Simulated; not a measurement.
# B_O in SiO2 (P3_121), charge −1

Wanted: the geometry of B_O at charge −1 in SiO2 (P3_121), and the states that it brings. We take a cell of 72 host atoms with 1 O taken out and 1 B put in.

Main program and level: unnamed code; plane-wave PAW DFT, r2SCAN; relaxation and single points of a defect supercell at fixed charge in a uniform background.

## 1. The starting structure

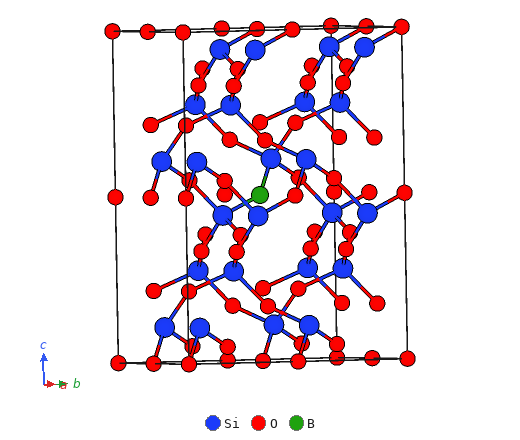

Start, viewed slightly off an axis; silicon blue, oxygen red, boron green. Bonds to atoms that aren't drawn are left out. Some periodic images of atoms are drawn too.

The cell holds 72 atoms: 24 Si, 47 O and 1 B. Its edges and angles: a = 9.842 Å, b = 9.842 Å, c = 10.833 Å, α = 90.0°, β = 90.0°, γ = 120.0°. It derives from SiO2 (space group P3_121). Nearest the centre at fractional (0.293, 0.428, 0.559): B14 at 0.00 Å, Si10 at 1.61 Å, Si30 at 1.62 Å, O16 at 2.62 Å, O34 at 2.62 Å, O9 at 2.62 Å, O35 at 2.64 Å, O4 at 2.65 Å. The cell carries charge −1.

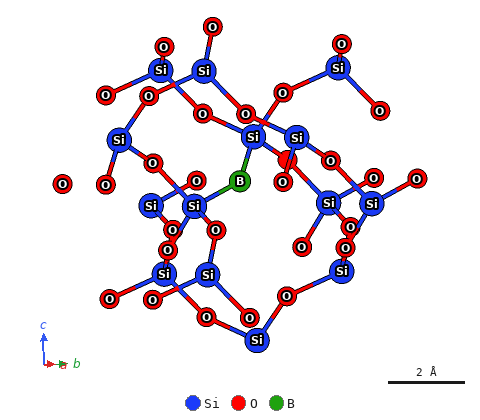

The atoms within 5 Å of the centre. Bonds to atoms that aren't drawn are left out.

The host's dielectric constants go in as inputs: (2.49, 2.49, 2.52) for the electrons alone, (4.64, 4.64, 4.86) with the ions, computed on the host (DFPT, PBEsol, on the r2SCAN cell), and a cell off the functional's own equilibrium shifts the ionic part.

The cell's shortest repeat is 9.8 Å.

Spin is on, and the cell's moment is fixed at 2 μB.

## 2. Relaxation, r2SCAN

Each atom starts 0.05 Å or so off its site in a random direction. Forces are taken at one point at (¼, ¼, ¼). The cell holds 1 electron more than the neutral one, with a uniform background that keeps it neutral on the whole. The moment is locked at 2 μB to get this spin state; other moments, where tried, are runs of their own.

qm1_M2.relax/input.yaml

```yaml
crystal:
  lattice:
    - [9.84220413, 0.0, 0.0]
    - [-4.92110207, 8.52359881, 0.0]
    - [0.0, 0.0, 10.83306953]
  atoms:
    - { symbol: Si, position: [0.26551436, 0.26551436, 0.0] }
    - { symbol: Si, position: [0.0, 0.23448564, 0.33333333] }
    - { symbol: Si, position: [0.23448564, 0.0, 0.16666667] }
    - { symbol: O, position: [0.13451903, 0.2066065, 0.39229212] }
    - { symbol: O, position: [0.2933935, 0.42791253, 0.05895878] }
    - { symbol: O, position: [0.07208747, 0.36548097, 0.22562545] }
    - { symbol: O, position: [0.2066065, 0.13451903, 0.10770788] }
    - { symbol: O, position: [0.36548097, 0.07208747, 0.27437455] }
    - { symbol: O, position: [0.42791253, 0.2933935, 0.44104122] }
    - { symbol: Si, position: [0.26551436, 0.26551436, 0.5] }
    - { symbol: Si, position: [0.0, 0.23448564, 0.83333333] }
    - { symbol: Si, position: [0.23448564, 0.0, 0.66666667] }
    - { symbol: O, position: [0.13451903, 0.2066065, 0.89229212] }
    - { symbol: B, position: [0.2933935, 0.42791253, 0.55895878] }
    - { symbol: O, position: [0.07208747, 0.36548097, 0.72562545] }
    - { symbol: O, position: [0.2066065, 0.13451903, 0.60770788] }
    - { symbol: O, position: [0.36548097, 0.07208747, 0.77437455] }
    - { symbol: O, position: [0.42791253, 0.2933935, 0.94104122] }
    - { symbol: Si, position: [0.26551436, 0.76551436, 0.0] }
    - { symbol: Si, position: [0.0, 0.73448564, 0.33333333] }
    - { symbol: Si, position: [0.23448564, 0.5, 0.16666667] }
    - { symbol: O, position: [0.13451903, 0.7066065, 0.39229212] }
    - { symbol: O, position: [0.2933935, 0.92791253, 0.05895878] }
    - { symbol: O, position: [0.07208747, 0.86548097, 0.22562545] }
    - { symbol: O, position: [0.2066065, 0.63451903, 0.10770788] }
    - { symbol: O, position: [0.36548097, 0.57208747, 0.27437455] }
    - { symbol: O, position: [0.42791253, 0.7933935, 0.44104122] }
    - { symbol: Si, position: [0.26551436, 0.76551436, 0.5] }
    - { symbol: Si, position: [0.0, 0.73448564, 0.83333333] }
    - { symbol: Si, position: [0.23448564, 0.5, 0.66666667] }
    - { symbol: O, position: [0.13451903, 0.7066065, 0.89229212] }
    - { symbol: O, position: [0.2933935, 0.92791253, 0.55895878] }
    - { symbol: O, position: [0.07208747, 0.86548097, 0.72562545] }
    - { symbol: O, position: [0.2066065, 0.63451903, 0.60770788] }
    - { symbol: O, position: [0.36548097, 0.57208747, 0.77437455] }
    - { symbol: O, position: [0.42791253, 0.7933935, 0.94104122] }
    - { symbol: Si, position: [0.76551436, 0.26551436, 0.0] }
    - { symbol: Si, position: [0.5, 0.23448564, 0.33333333] }
    - { symbol: Si, position: [0.73448564, 0.0, 0.16666667] }
    - { symbol: O, position: [0.63451903, 0.2066065, 0.39229212] }
    - { symbol: O, position: [0.7933935, 0.42791253, 0.05895878] }
    - { symbol: O, position: [0.57208747, 0.36548097, 0.22562545] }
    - { symbol: O, position: [0.7066065, 0.13451903, 0.10770788] }
    - { symbol: O, position: [0.86548097, 0.07208747, 0.27437455] }
    - { symbol: O, position: [0.92791253, 0.2933935, 0.44104122] }
    - { symbol: Si, position: [0.76551436, 0.26551436, 0.5] }
    - { symbol: Si, position: [0.5, 0.23448564, 0.83333333] }
    - { symbol: Si, position: [0.73448564, 0.0, 0.66666667] }
    - { symbol: O, position: [0.63451903, 0.2066065, 0.89229212] }
    - { symbol: O, position: [0.7933935, 0.42791253, 0.55895878] }
    - { symbol: O, position: [0.57208747, 0.36548097, 0.72562545] }
    - { symbol: O, position: [0.7066065, 0.13451903, 0.60770788] }
    - { symbol: O, position: [0.86548097, 0.07208747, 0.77437455] }
    - { symbol: O, position: [0.92791253, 0.2933935, 0.94104122] }
    - { symbol: Si, position: [0.76551436, 0.76551436, 0.0] }
    - { symbol: Si, position: [0.5, 0.73448564, 0.33333333] }
    - { symbol: Si, position: [0.73448564, 0.5, 0.16666667] }
    - { symbol: O, position: [0.63451903, 0.7066065, 0.39229212] }
    - { symbol: O, position: [0.7933935, 0.92791253, 0.05895878] }
    - { symbol: O, position: [0.57208747, 0.86548097, 0.22562545] }
    - { symbol: O, position: [0.7066065, 0.63451903, 0.10770788] }
    - { symbol: O, position: [0.86548097, 0.57208747, 0.27437455] }
    - { symbol: O, position: [0.92791253, 0.7933935, 0.44104122] }
    - { symbol: Si, position: [0.76551436, 0.76551436, 0.5] }
    - { symbol: Si, position: [0.5, 0.73448564, 0.83333333] }
    - { symbol: Si, position: [0.73448564, 0.5, 0.66666667] }
    - { symbol: O, position: [0.63451903, 0.7066065, 0.89229212] }
    - { symbol: O, position: [0.7933935, 0.92791253, 0.55895878] }
    - { symbol: O, position: [0.57208747, 0.86548097, 0.72562545] }
    - { symbol: O, position: [0.7066065, 0.63451903, 0.60770788] }
    - { symbol: O, position: [0.86548097, 0.57208747, 0.77437455] }
    - { symbol: O, position: [0.92791253, 0.7933935, 0.94104122] }
  host:
    repeats: [2, 2, 2]
    atoms:
      - { symbol: Si, position: [0.53102872, 0.53102872, 0.0] }
      - { symbol: Si, position: [0.0, 0.46897128, 0.66666667] }
      # ... 7 more atoms of the perfect host
total_charge: -1
basis:
  ecutwfc: 500
  xc_grid: 2
hamiltonian:
  xc: r2scan
  pseudopotentials: { kind: paw, paw: { folder: soft_1 } }
kpoints:
  mp_grid: { grid: [1, 1, 1], shift: [0.25, 0.25, 0.25] }
magnetization:
  spin_polarized: true
  initial_magnetization: 2
  spin_locking: { lock_magnetization: hard }
scf:
  occupations: { method: fixed }
  max_iter: 100
output:
  forces: true
  charged_corrections:
    epsilon: [2.49, 2.49, 2.52]
    static_epsilon: [4.64, 4.64, 4.86]
    defect_position: [0.293394, 0.427913, 0.558959]
relax:
  f_tol: 0.02
  max_steps: 80
  random_displacement: { amplitude: 0.05, seed: 6921 }
checkpoint:
  write: "../qm1_M2.relax.run"
  compress: false
  write_wavefunctions: true
  write_every: 100000
```

Command:

```
> dft run input.yaml --threads 4 --pin off --max-ram 15073MiB --backend cpu --events-out ev --progress --plain --runs-dir out
```

Numbers of over 12 decimals in the logs are rounded to 6 here.

The program printed:

```text
[... repeated set-up lines and file paths are left out, and long positions are rounded to six places ...]
Warning: This run holds its total moment fixed (magnetization.spin_locking.lock_magnetization: hard) and mixes its density by anderson or broyden (scf.mixing.algorithm, typed or taken by auto). [...]
Engine: dft, aarch64-unknown-linux-gnu
Pseudopotentials: kind: paw
Pseudopotential: Si, paw, valence charge 4, recommended cutoff 500 eV (meta_gga), soft_1/Si.paw
Pseudopotential: O, paw, valence charge 6, recommended cutoff 500 eV (meta_gga), soft_1/O.paw
Pseudopotential: B, paw, valence charge 3, recommended cutoff 500 eV (meta_gga), soft_1/B.paw
Functional definition: r2SCAN
  parameter k0 = 0.174
  parameter k1 = 0.065
  parameter a1 = 4.9479
  exchange = r2scan_x(k0 = k0, k1 = k1, a1 = a1)
  correlation = r2scan_c
Crystal: 72 atoms, lattice volume = 908.797 Å³
Basis set: ecut = 500 eV, 23025 PW (Γ), exchange–correlation on 144×144×160 points (8 copies of the dense FFT grid, shifted against one another)
Bands: 264, of which v1, the nominal top of the filled ones, is band 191 counted from 1 (190 counted from 0)
Symmetry: 1 space group operations
k-points: 1
Non-local potential: Si, projectors of the file, l = 0: 2, l = 1: 2, l = 2: 1
Non-local potential: O, projectors of the file, l = 0: 2, l = 1: 2, l = 2: 1
Non-local potential: B, projectors of the file, l = 0: 2, l = 1: 2, l = 2: 1
PAW form: soft (Blöchl's): semilocal exchange-correlation on the pseudo side does not see the compensation charge
PAW frozen core: Si, regenerated for the run's functional (the file was generated under x = pbe(κ = 0.804, μ = 0.219515), c = pbe(β = 0.066725))
PAW frozen core: O, regenerated for the run's functional (the file was generated under x = pbe(κ = 0.804, μ = 0.219515), c = pbe(β = 0.066725))
PAW frozen core: B, regenerated for the run's functional (the file was generated under x = pbe(κ = 0.804, μ = 0.219515), c = pbe(β = 0.066725))
PAW one-centre angular grid: Si, 302 points (default); XC on 160 Gauss nodes
PAW one-centre angular grid: O, 302 points (default); XC on 160 Gauss nodes
PAW one-centre angular grid: B, 302 points (default); XC on 223 of its mesh's 2233 points in the sphere
Initial density: superposition of atomic densities (chi_scale 0.1, normalization cell, long waves kept (reshape's long-wave potential 0.41 eV rms))
Starting moments: Σ|m| = 2 μB on 72 of 72 sites
Initial wavefunctions: pseudopotential atomic-orbital guess
Functional: x = r2scan, c = r2scan; τ floored in thin density (d = 2e-4 eV/Å³)
SCF iter   1: F=—  HF=-42322.728328 eV  |F-HF|=—  |Δ(HF+E_count)|=         —  Δρ=6.38e-2 (↑6.38e-2 ↓6.27e-2)  dr2=1.45e2  dr2_τ=4.02e0  dr2_m=5.96e-1  M=2.000 μB ∫|m|=2.080 μB  β_m=1.20  ethr=3.10e-3  ⟨swp⟩=5.0  Hψ=1874  notcnv=0  defer=136
preconditioner: auto → Resta (q_TF=auto, 2.361 Å⁻¹)  ε∞=2.6  [insulator: Δε(μ)=0.570 eV  Ē_g=18.894 eV  n_scr=212 (ndim 8)  ℏωp=24.1 eV  f_vac=0.003  ε∞_Penn≈2.6]
spin=Collinear: Resta preconditioning applied to the charge; magnetization (m = ρ↑ − ρ↓) channel mixes plain (no charge-response kernel on spin).
SCF iter   2: F=—  HF=-42296.413308 eV  |F-HF|=—  |Δ(HF+E_count)|=    2.63e1  Δρ=3.31e-2 (↑3.22e-2 ↓3.31e-2)  dr2=4.22e1  dr2_τ=3.78e-1  dr2_m=2.53e-2  M=2.000 μB ∫|m|=2.153 μB  β_m=1.20  ethr=3.10e-3  ⟨swp⟩=4.0  Hψ=942  notcnv=0  defer=140  κ⁻¹=1.0e0(r=1)
SCF iter   3: F=—  HF=-42291.653371 eV  |F-HF|=—  |Δ(HF+E_count)|=    4.76e0  Δρ=1.62e-2 (↑1.60e-2 ↓1.62e-2)  dr2=5.86e0  dr2_τ=1.01e-1  dr2_m=3.36e-2  M=2.000 μB ∫|m|=2.125 μB  β_m=1.20  ethr=3.10e-3  ⟨swp⟩=4.0  Hψ=804  notcnv=0  defer=140  κ⁻¹=5.8e-2(r=2)
SCF iter   4: F=—  HF=-42291.938884 eV  |F-HF|=—  |Δ(HF+E_count)|=   2.86e-1  Δρ=9.94e-3 (↑9.94e-3 ↓9.90e-3)  dr2=1.61e0  dr2_τ=3.60e-2  dr2_m=3.72e-3  M=2.000 μB ∫|m|=2.106 μB  β_m=1.20  ethr=1.53e-3  ⟨swp⟩=3.0  Hψ=655  notcnv=0  defer=142  κ⁻¹=1.2e-2(r=3)
SCF iter   5: F=—  HF=-42292.083367 eV  |F-HF|=—  |Δ(HF+E_count)|=   1.44e-1  Δρ=2.79e-3 (↑2.59e-3 ↓2.79e-3)  dr2=2.12e-1  dr2_τ=2.84e-3  dr2_m=2.15e-3  M=2.000 μB ∫|m|=2.082 μB  β_m=1.20  ethr=4.20e-4  ⟨swp⟩=3.0  Hψ=840  notcnv=0  defer=142  κ⁻¹=1.3e-3(r=4)
SCF iter   6: F=—  HF=-42292.130015 eV  |F-HF|=—  |Δ(HF+E_count)|=   4.66e-2  Δρ=1.32e-3 (↑1.28e-3 ↓1.32e-3)  dr2=5.20e-2  dr2_τ=7.98e-4  dr2_m=4.71e-4  M=2.000 μB ∫|m|=2.068 μB  β_m=1.20  ethr=5.54e-5  ⟨swp⟩=3.5  Hψ=798  notcnv=0  defer=142  κ⁻¹=5.4e-4(r=5)
SCF iter   7: F=—  HF=-42292.141974 eV  |F-HF|=—  |Δ(HF+E_count)|=   1.20e-2  Δρ=4.36e-4 (↑4.23e-4 ↓4.36e-4)  dr2=4.51e-3  dr2_τ=1.01e-4  dr2_m=6.49e-5  M=2.000 μB ∫|m|=2.064 μB  β_m=1.20  ethr=1.36e-5  ⟨swp⟩=3.0  Hψ=637  notcnv=0  defer=142  κ⁻¹=5.2e-5(r=6)
SCF iter   8: F=—  HF=-42292.145006 eV  |F-HF|=—  |Δ(HF+E_count)|=   3.03e-3  Δρ=2.58e-4 (↑2.57e-4 ↓2.58e-4)  dr2=1.62e-3  dr2_τ=3.25e-5  dr2_m=7.41e-6  M=2.000 μB ∫|m|=2.062 μB  β_m=1.20  ethr=1.18e-6  ⟨swp⟩=2.5  Hψ=592  notcnv=0  defer=142  κ⁻¹=7.6e-6(r=7)
SCF iter   9: F=—  HF=-42292.146228 eV  |F-HF|=—  |Δ(HF+E_count)|=   1.22e-3  Δρ=8.02e-5 (↑8.02e-5 ↓7.31e-5)  dr2=1.36e-4  dr2_τ=2.98e-6  dr2_m=5.53e-6  M=2.000 μB ∫|m|=2.062 μB  β_m=1.20  ethr=4.25e-7  ⟨swp⟩=2.5  Hψ=723  notcnv=0  defer=142  κ⁻¹=1.3e-6(r=8)
[...]
relax step   8: F+E_penalty+E_count = -42298.03499037 eV  Δ(F+E_penalty+E_count) = -4.528e-8 eV  max|allowed force component| = 1.929e-2 eV/Å  Δτ_max = 0.0000 Å  (3 SCF iters, accepted)
NSCF: frozen V_eff on 1 k-points
the band table was solved once a step of the walk had ended and its energy, with any forces and stress, was formed, with the checks that follow a solve (2948 applications of the Hamiltonian). They found nothing against the state; [...]
iter 1 solved again at ethr=3.51e-12 eV; its pass at ethr=3.10e-3 eV (dr2=1.34e-8 eV) is discarded
SCF iter   1: F=—  HF=-42298.034990 eV  |F-HF|=—  |Δ(HF+E_count)|=         —  Δρ=6.34e-7 (↑6.00e-7 ↓6.34e-7)  dr2=1.34e-8  dr2_τ=3.20e-10  dr2_m=3.14e-10  M=2.000 μB ∫|m|=2.085 μB  β_m=1.20  ethr=3.51e-12  ⟨swp⟩=2.0  Hψ=1847  notcnv=0
SCF iter   2: F=-42298.034990 eV  HF=-42298.034990 eV  |F-HF|=8.47e-9  |Δ(HF+E_count)|=   6.62e-9  Δρ=4.45e-7 (↑4.37e-7 ↓4.45e-7)  dr2=8.00e-9  dr2_τ=7.53e-11  dr2_m=1.55e-11  M=2.000 μB ∫|m|=2.085 μB  ethr=3.51e-12  ⟨swp⟩=3.0  Hψ=1009  notcnv=0
SCF 9 converged in 2 iterations: F = -42298.034990 eV  dr2 = 8.00e-9
NSCF: frozen V_eff on 1 k-points
the band table was solved once a step of the walk had ended and its energy, with any forces and stress, was formed, with the checks that follow a solve (1842 applications of the Hamiltonian). They found nothing against the state; [...]
SCF converged after 2 iterations
Stability not checked: this state was not tested for a lower state beside it, because the mixer in use, unlike msr1, does not test its closes by its own steps (another_mixer; see scf.mixing.algorithm and scf.lower_state_search)
Magnetization: 2.0000 μB (192.0000 up, 190.0000 down)
Absolute magnetization: 2.0868 μB (∫|ρ↑−ρ↓|, with the PAW one-centre terms)
Spin contamination: 0.0099 ħ² per cell (⟨S²⟩ above its minimum at these occupations)
Per-site moments (μB) at R_I (Å): [(2.0393367694098086e-5, 0.664591), (-0.000241526, 0.662676), (1.282968600307953e-5, 0.662686), [... 69 left out ...]
Free energy (F): -42298.034990 eV
Harris-Foulkes:  -42298.034990 eV  (|F-HF|=8.47e-9)
Internal energy: -42298.034990 eV  (E = F + TS)
E sigma→0 (E₀):  -42298.034990 eV
Fermi energy:    6.124683 (↑ 6.124683, ↓ 4.137571) eV
--- Per-component energies (eV) ---
  E_band       = -1888.397187
  E_kinetic    = 9291.135253
  E_local      = -23217.106886  (includes V_loc(G=0)·N_el)
  E_nonlocal   = 2952.429344
  E_hartree    = 8551.717161
  E_xc         = -4691.717806
  E_vxc        = -6174.569331  (∫ρ·V_xc dr)
  E_paw        = -20319.664132  (= ΣΔE_a)
  E_vpaw       = -2228.198993  (= ΣTr[D̂ρ^β])
  E_aug_tail   = 0.013335  (compensation charges beyond the density's cutoff)
  E_vtau       = 384.465693  (kinetic-family band-sum trace: ∫τ·v_τ [+ j·A + Jᵃ·Aᵃ] dr)
  E_ewald      = -14861.487190
  E_core_change = -3.354069  (= ΣΔE_core)
  E_smearing   = -0.000000  (= −TS)
  E_closure    = -0.000000  (closes the sum)
  E_deformation_potential = -11.891312  (in the stress; not in F)
  Σ components = -42298.034990   (vs F -42298.034990, Δ=0.00e0)
--- Forces (eV/Å), atoms counted from 1 ---
  atom   1  Si    -0.00463042     0.00469984    -0.00775307
  atom   2  Si    -0.00108891     0.00389027    -0.00165694
  [... 1 atom left out ...]
  atom   4  O      0.00478524     0.00021061    -0.00334384
  [... 4 atoms left out ...]
  atom   9  O      0.00518069    -0.01928841    -0.00005735
  atom  10  Si    -0.01263471     0.00532573    -0.00903868
  [... 3 atoms left out ...]
  atom  14  B     -0.01053787     0.01662589     0.01433807
  atom  15  O     -0.00437355    -0.00254697     0.00809006
  atom  16  O      0.00331819    -0.00073811    -0.00031445
  [... 9 atoms left out ...]
  atom  26  O     -0.00461334    -0.00286638    -0.01400131
  [... 3 atoms left out ...]
  atom  30  Si     0.01579927    -0.00563926    -0.01301736
  [... 3 atoms left out ...]
  atom  34  O     -0.00575103    -0.00151368     0.00148371
  atom  35  O     -0.00062025     0.00286301    -0.00011753
  [... 37 atoms left out ...]
  max |Σ_I F_I| component: 1.75e-4 eV/Å
--- Charged-cell corrections in eV (Makov–Payne, q = -1.000 e, ε = [4.640, 4.640, 4.860]) ---
  F (periodic)     = -42298.034990  (uncorrected; the corrections below are reported, never added to it)
  E_corr1          = +0.447975  (monopole, q²α_M/2ε̄L, of the cell on which ε is isotropic)
  F Makov-Payne    = -42297.587016  (F + E_corr1; no measured alignment; for a localised charge, not one spread in a band: unchecked)
  no potential alignment in this run, which stands beside a crystal: run the host's input off dft write-host-input, and read the two finished runs by dft place-levels (neither reads a slab, a wire or a sheet, whose cell leaves a vacuum)
--- Band table (eV) ---
  k-point 0 ↑: bands = ["-18.2558", "-18.1211", "-18.0763", "-18.0273", [... 256 left out ...] "14.9291", "14.9671", "15.0270", "15.0414"]
  k-point 0 ↓: bands = ["-18.2535", "-18.1198", "-18.0717", "-18.0251", [... 256 left out ...] "14.9705", "15.0348", "15.0518", "15.0742"]
--- Relaxed structure (8 steps of the walk, 8 accepted, 0 SCFs on fresh bases) ---
  F+E_penalty+E_count = -42298.03499037 eV   max|allowed force component| = 1.929e-2 eV/Å
  atoms:
    - { symbol: Si, position: [0.266051, 0.269794, -0.002173] }
    - { symbol: Si, position: [0.009566, 0.228462, 0.332856] }
    [... 1 atom left out ...]
    - { symbol: O, position: [0.139923, 0.187877, 0.380163] }
    [... 4 atoms left out ...]
    - { symbol: O, position: [0.426260, 0.253442, 0.443798] }
    - { symbol: Si, position: [0.273344, 0.263329, 0.492796] }
    [... 3 atoms left out ...]
    - { symbol: B, position: [0.325221, 0.464965, 0.541807] }
    - { symbol: O, position: [0.065329, 0.375562, 0.727705] }
    - { symbol: O, position: [0.196700, 0.132671, 0.605975] }
    [... 9 atoms left out ...]
    - { symbol: O, position: [0.368953, 0.579458, 0.270371] }
    [... 3 atoms left out ...]
    - { symbol: Si, position: [0.232903, 0.516668, 0.670342] }
    [... 3 atoms left out ...]
    - { symbol: O, position: [0.197370, 0.656945, 0.624948] }
    - { symbol: O, position: [0.343515, 0.581821, 0.795843] }
    [... 37 atoms left out ...]
```

It took 5.8 min on 4 threads of Arm Neoverse V1, shared host; peak memory 3.6 GiB.

(Continued in part 2 of 2.)

[Logs are printed without paths, hosts, clocks, repeated set-up lines and the standing remarks that a program may print on its own settings, such as how far it seeks lower states.]

[Hosts, paths, dates, database ids (printed as entryN), source tags and the programs' standing remarks are cut or masked in the printed files.]

[A defect's name tells the site on which it was built; relaxed atoms can leave that site.]

[For some hosts the program warned that the k-mesh of the response run may be too coarse for force constants and the static dielectric constant; such warnings are not shown here.]
